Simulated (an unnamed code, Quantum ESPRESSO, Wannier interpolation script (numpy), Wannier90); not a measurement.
# FeNi: intrinsic Hall effects, part 2 of 3

Aim: the intrinsic anomalous Hall and Nernst conductivities of FeNi, and how far they are converged.

Quantum ESPRESSO and Wannier90; PBE, plane waves, spinors with spin–orbit coupling; Wannier interpolation.

So far. Step 2 (SCF on spinors): The run ends ferromagnetic, in the typed pattern.

### 7. Check of the interpolation

Level of this step: PBE plane-wave DFT on spinors with spin-orbit coupling, PseudoDojo norm-conserving fully relativistic potentials; Wannier interpolation (Wannier90).

Before any sum the model is held against the path.

Contents of w.win:

```
(the same file with)
geninterp = true
```

Command:

```sh
$ OMP_NUM_THREADS=1 postw90.x w > geninterp.out
```

The log of the run:

```text
[excerpt: banners, tables of k-points and intermediate centres left out]
                                    SYSTEM
                                    ------
                              Lattice Vectors (Ang)
                    a_1     2.533000   0.000000   0.000000
                    a_2     0.000000   2.533000   0.000000
                    a_3     0.000000   0.000000   3.582000
                   Unit Cell Volume:      22.98243  (Ang^3)
                        Reciprocal-Space Vectors (Ang^-1)
                    b_1     2.480531   0.000000   0.000000
                    b_2     0.000000   2.480531   0.000000
                    b_3     0.000000   0.000000   1.754100
 *----------------------------------------------------------------------------*
 |   Site       Fractional Coordinate          Cartesian Coordinate (Ang)     |
 +----------------------------------------------------------------------------+
 | fe   1   0.00000   0.00000   0.00000   |    0.00000   0.00000   0.00000    |
 | ni   1   0.50000   0.50000   0.50000   |    1.26650   1.26650   1.79100    |
 *----------------------------------------------------------------------------*
 *-------------------------------- POSTW90 -----------------------------------*
 |  Number of Wannier Functions               :                36             |
 |  Number of electrons per state             :                 1             |
 |  Scissor shift applied to conduction bands :             0.000             |
 |  Number of valence bands                   :       not defined             |
 |  Fermi energy (eV)                         :             0.000             |
 |  Output verbosity (1=low, 5=high)          :                 1             |
 |  Timing Level (1=low, 5=high)              :                 1             |
[... cut ...]
 *----------------------------------------------------------------------------*
 *----------------------------------------------------------------------------*
 *------------------------Generic Band Interpolation--------------------------*
 |  Compute Properties at given k-points      :                 T             |
 |  Calculate band gradients                  :                 F             |
 |  Write data into a single file             :                 T             |
 *----------------------------------------------------------------------------*
 *---------------------------------- K-MESH ----------------------------------*
 +----------------------------------------------------------------------------+
 |                    Distance to Nearest-Neighbour Shells                    |
 |                    ------------------------------------                    |
 |          Shell             Distance (Ang^-1)          Multiplicity         |
 |          -----             -----------------          ------------         |
 +----------------------------------------------------------------------------+
 | The b-vectors are chosen automatically                                     |
 | The following shells are used:                       1,  2                 |
 +----------------------------------------------------------------------------+
 |                        Shell   # Nearest-Neighbours                        |
 |                        -----   --------------------                        |
 |                          1               2                                 |
 |                          2               4                                 |
 +----------------------------------------------------------------------------+
 | Completeness relation is fully satisfied [Eq. (B1), PRB 56, 12847 (1997)]  |
 +----------------------------------------------------------------------------+
 |                  b_k Vectors (Ang^-1) and Weights (Ang^2)                  |
 |                  ----------------------------------------                  |
 |            No.         b_k(x)      b_k(y)      b_k(z)        w_b           |
 |            ---        --------------------------------     --------        |
 +----------------------------------------------------------------------------+
 |                           b_k Directions (Ang^-1)                          |
 |                           -----------------------                          |
 |            No.           x           y           z                         |
 |            ---        --------------------------------                     |
 +----------------------------------------------------------------------------+
 Reading restart information from file w.chk :
 written on   at 20:01:33 ... done
 *---------------------------------------------------------------------------*
 |                      Generic Band Interpolation routines                  |
 *---------------------------------------------------------------------------*
 |                                All done.                                  |
 *---------------------------------------------------------------------------*
 *===========================================================================*
 *===========================================================================*
 All done: postw90 exiting
```

Wannier model against the run's bands. The electronic bands at the labelled points (eV, zero at the Fermi level; # counts the bands kept):

```csv
point,#15,#16,#17,#18,#19,#20,#21,#22
Γ,-0.79,-0.66,-0.58,-0.41,0.43,1.71,1.79,2.19
X,-1.36,-1.14,-0.82,-0.72,0.62,0.94,1.04,1.31
M,0.36,0.70,1.45,1.45,1.83,2.52,2.53,2.53
Γ,-0.79,-0.66,-0.58,-0.41,0.43,1.71,1.79,2.19
Z,-1.43,-1.31,-1.08,-0.98,-0.87,-0.38,0.38,0.92
R,-0.79,-0.45,-0.37,-0.23,-0.22,-0.18,0.59,1.53
```

The same for DFT:

```csv
point,#15,#16,#17,#18,#19,#20,#21,#22
Γ,-0.79,-0.66,-0.58,-0.41,0.43,1.71,1.79,2.19
X,-1.37,-1.16,-0.85,-0.73,0.60,0.93,1.04,1.31
M,0.40,0.75,1.48,1.48,1.86,2.31,2.31,2.31
Γ,-0.79,-0.66,-0.58,-0.41,0.43,1.71,1.79,2.19
Z,-1.43,-1.31,-1.08,-0.98,-0.87,-0.38,0.38,0.92
R,-0.77,-0.45,-0.44,-0.39,-0.34,-0.33,0.57,1.54
```

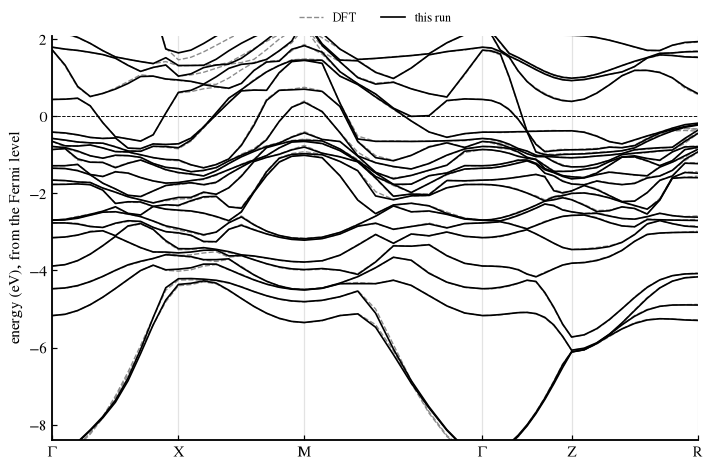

Electronic bands along the path; dashed: DFT.

Numbers from this step:

```
miss along the path near the Fermi energy, r.m.s.  : 0.0226 eV
miss along the path near the Fermi energy, largest : 0.2525 eV
```

### 8. Hall conductivity by postw90

postw90 sums the same curvature point by point at zero temperature, here on a coarse mesh as a check of size and sign.

Contents of w.win:

```
(the same file with)
berry = true
berry_task = ahc
berry_kmesh = 15 15 12
berry_curv_adpt_kmesh = 5
berry_curv_adpt_kmesh_thresh = 200
fermi_energy_min = 17.0711
fermi_energy_max = 19.0711
fermi_energy_step = 0.1
```

Command:

```sh
$ OMP_NUM_THREADS=1 mpirun -n 2 postw90.x w > ahc.out
```

The log of the run:

```text
[excerpt: banners, tables of k-points and intermediate centres left out]
                                    SYSTEM
                                    ------
                              Lattice Vectors (Ang)
                    a_1     2.533000   0.000000   0.000000
                    a_2     0.000000   2.533000   0.000000
                    a_3     0.000000   0.000000   3.582000
                   Unit Cell Volume:      22.98243  (Ang^3)
                        Reciprocal-Space Vectors (Ang^-1)
                    b_1     2.480531   0.000000   0.000000
                    b_2     0.000000   2.480531   0.000000
                    b_3     0.000000   0.000000   1.754100
 *----------------------------------------------------------------------------*
 |   Site       Fractional Coordinate          Cartesian Coordinate (Ang)     |
 +----------------------------------------------------------------------------+
 | fe   1   0.00000   0.00000   0.00000   |    0.00000   0.00000   0.00000    |
 | ni   1   0.50000   0.50000   0.50000   |    1.26650   1.26650   1.79100    |
 *----------------------------------------------------------------------------*
 *-------------------------------- POSTW90 -----------------------------------*
 |  Number of Wannier Functions               :                36             |
 |  Number of electrons per state             :                 1             |
 |  Scissor shift applied to conduction bands :             0.000             |
 |  Number of valence bands                   :       not defined             |
 |  Fermi energy     :      21 steps from   17.071 to   19.071 eV             |
 |  Output verbosity (1=low, 5=high)          :                 1             |
 |  Timing Level (1=low, 5=high)              :                 1             |
[... cut ...]
 ==========     0.0000     0.0000  -154.1260
 Fermi energy (ev):   18.0711
  Points triggering refinement:    0( 0.00%)
 AHC (S/cm)       x          y          z
 ==========     0.0000    -0.0000  -133.1120
 Fermi energy (ev):   18.1711
  Points triggering refinement:    0( 0.00%)
 AHC (S/cm)       x          y          z
 ==========     0.0000    -0.0000  -169.4232
 Fermi energy (ev):   18.2711
  Points triggering refinement:    0( 0.00%)
 AHC (S/cm)       x          y          z
 ==========     0.0000    -0.0000   -87.8144
 Fermi energy (ev):   18.3711
  Points triggering refinement:    0( 0.00%)
 AHC (S/cm)       x          y          z
 ==========     0.0000    -0.0000   -58.5242
 Fermi energy (ev):   18.4711
  Points triggering refinement:    0( 0.00%)
 AHC (S/cm)       x          y          z
 ==========     0.0000    -0.0000   -32.4893
 Fermi energy (ev):   18.5711
  Points triggering refinement:    0( 0.00%)
 AHC (S/cm)       x          y          z
 ==========     0.0000    -0.0000    69.3207
 Fermi energy (ev):   18.6711
  Points triggering refinement:    0( 0.00%)
 AHC (S/cm)       x          y          z
 ==========    -0.0000    -0.0000   213.7932
 Fermi energy (ev):   18.7711
  Points triggering refinement:    0( 0.00%)
 AHC (S/cm)       x          y          z
 ==========    -0.0000    -0.0000   661.3244
 Fermi energy (ev):   18.8711
  Points triggering refinement:    4( 0.15%)
 AHC (S/cm)       x          y          z
 ==========    -0.0000    -0.0001   319.5087
 Fermi energy (ev):   18.9711
  Points triggering refinement:   16( 0.59%)
 AHC (S/cm)       x          y          z
 ==========     0.0000    -0.0000   211.3048
 Fermi energy (ev):   19.0711
  Points triggering refinement:    0( 0.00%)
 AHC (S/cm)       x          y          z
 ==========    -0.0000    -0.0000   132.6084
 *===========================================================================*
 *===========================================================================*
 All done: postw90 exiting
```

T = 0 K, mesh [15, 15, 12]. The anomalous Hall conductivity, xy by shift of the Fermi energy, zero at the Fermi energy typed for the model:

```csv
shift of the Fermi energy (eV),"anomalous Hall conductivity, xy (S/cm)"
-1.000,-286
-0.900,-2208
-0.800,-614
-0.700,-758
-0.600,-837
-0.500,-1014
-0.400,-444
-0.300,-209
-0.200,-460
-0.100,-154
0.000,-133
0.100,-169
0.200,-87.8
0.300,-58.5
0.400,-32.5
0.500,69.3
0.600,214
0.700,661
0.800,320
0.900,211
1.000,133
```

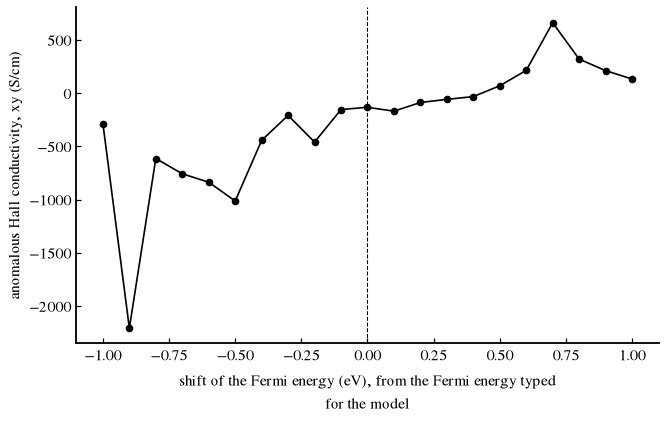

Anomalous Hall conductivity, xy, plotted against shift of the Fermi energy.

The scan is centred on the Fermi energy typed for the model. At zero temperature and on this coarse mesh it is a rough check: at zero shift it gives (0, 0, -133) S/cm, and the dense sum at 200 K, made further on, gives (0, 0, -160).

(Part 2 of 3 ends here.)

[Logs and program files are shortened in this print: banners, set-up blocks, solver, clock and traceback lines can be left out without a mark of their own.]

[Logs are printed without paths, hosts, clocks, repeated set-up lines and the standing remarks that a program may print on its own settings, such as how far it seeks lower states.]

[Hosts, paths, dates, database ids (printed as entryN), source tags and the programs' standing remarks are cut or masked in the printed files.]

[Where a cell is said to come from a database of computed structures, the database is the Materials Project.]

[Lattice constants of own cells that a recipe calls measured were typed without a cited source.]

[This study's Quantum ESPRESSO runs used version 7.5.]
